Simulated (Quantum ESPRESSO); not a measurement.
# Zone-centre vibrations of CO₂

CO₂ (space group Cmce, No. 64), a = 5.112 Å, b = 4.628 Å and c = 6.202 Å. Zone-centre modes computed with LDA in Quantum ESPRESSO (a plane-wave cutoff of 612 eV and 8 × 8 × 4 k-points), at the computed lattice constants. Each line is drawn with a width of 10 cm⁻¹, chosen for the plot; the lines are those of transverse modes, and the longitudinal ones of polar modes lie higher.

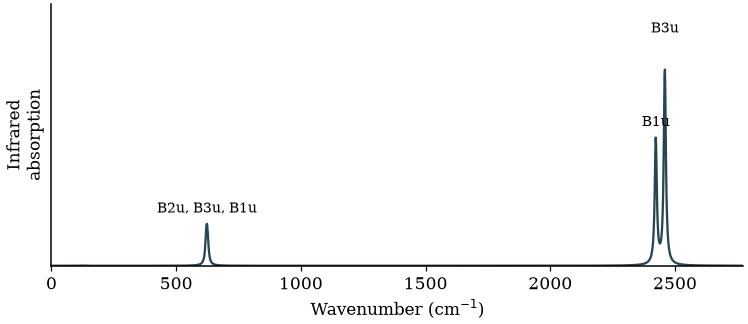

The primitive cell has six atoms, so there are 15 optical modes at the zone centre; they fall on 15 frequencies. The strongest infrared line is the B3u one at 2459.0 cm⁻¹.

The structure is taken as given: this run doesn't tell whether it is the form that the compound takes at room conditions.

Measured cost of this study's runs, whether or not they are used above (LDA, CO2, 6 atoms, k-mesh 8×8×4, cutoff 45 Ry), on shared hosts:

| program | run | hardware | wall time |
| --- | --- | --- | --- |
| Quantum ESPRESSO's pw.x | SCF | 4 MPI ranks of Arm Neoverse V2 | 21 s |
| Quantum ESPRESSO's ph.x | phonons by linear response | 4 MPI ranks of Arm Neoverse V2 | 11 min |
| Quantum ESPRESSO's dynmat.x | zone-centre modes, IR and Raman | 1 thread of Arm Neoverse V2 | 0.47 s |

Each time is that of one step. Some steps read the files of earlier runs, which need not all be listed here.

[This study's Quantum ESPRESSO runs used version 7.5.]
